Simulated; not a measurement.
BN

```yaml
crystal:
  lattice:
    - [2.49541, 0.00000, 0.00000]
    - [-1.24770, 2.16109, 0.00000]
    - [0.00000, 0.00000, 7.92855]
  atoms:
    - { symbol: N, position: [0.66667, 0.33333, 0.25000] }
    - { symbol: N, position: [0.33333, 0.66667, 0.75000] }
    - { symbol: B, position: [0.66667, 0.33333, 0.75000] }
    - { symbol: B, position: [0.33333, 0.66667, 0.25000] }
```

Space group P6₃/mmc.

Theory: Kohn-Sham DFT of a periodic cell, HSE06, built-in PAW.

> What will maps of the valence pseudo-density and electron localisation function show?

B–N (1.44 Å): ρ at the midpoint is about 1.9 e/Å³; the ELF peaks at about 0.95 between the atoms: a shared but strongly polarised pair.

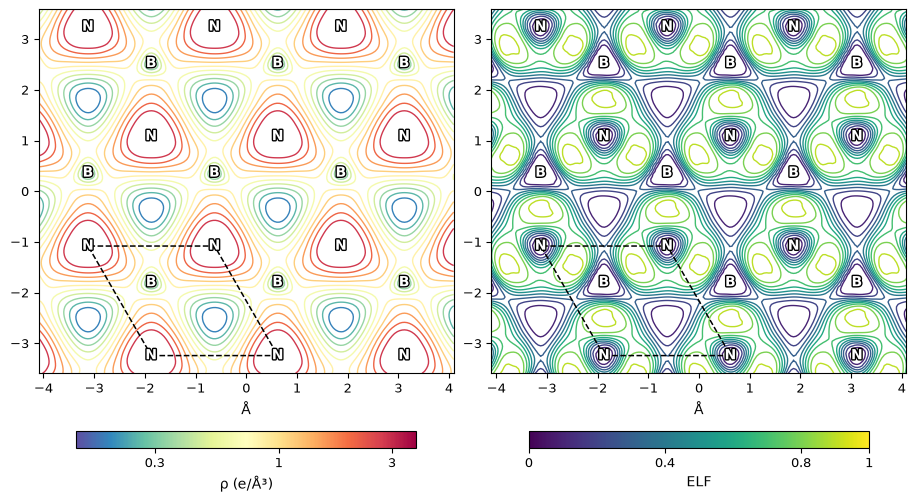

Computed valence pseudo-density and electron localisation function on the (001) plane of the conventional cell, in this order. 

The density is the valence pseudo-density of a PAW calculation; it isn't the true density close to the nuclei.

The HSE06 cell relaxation behind this (4 atoms in its input) needed 2 min on 2 threads of Arm Neoverse V2, with a peak memory of 0.65 GiB. The host was shared with other jobs. The program was a development build.
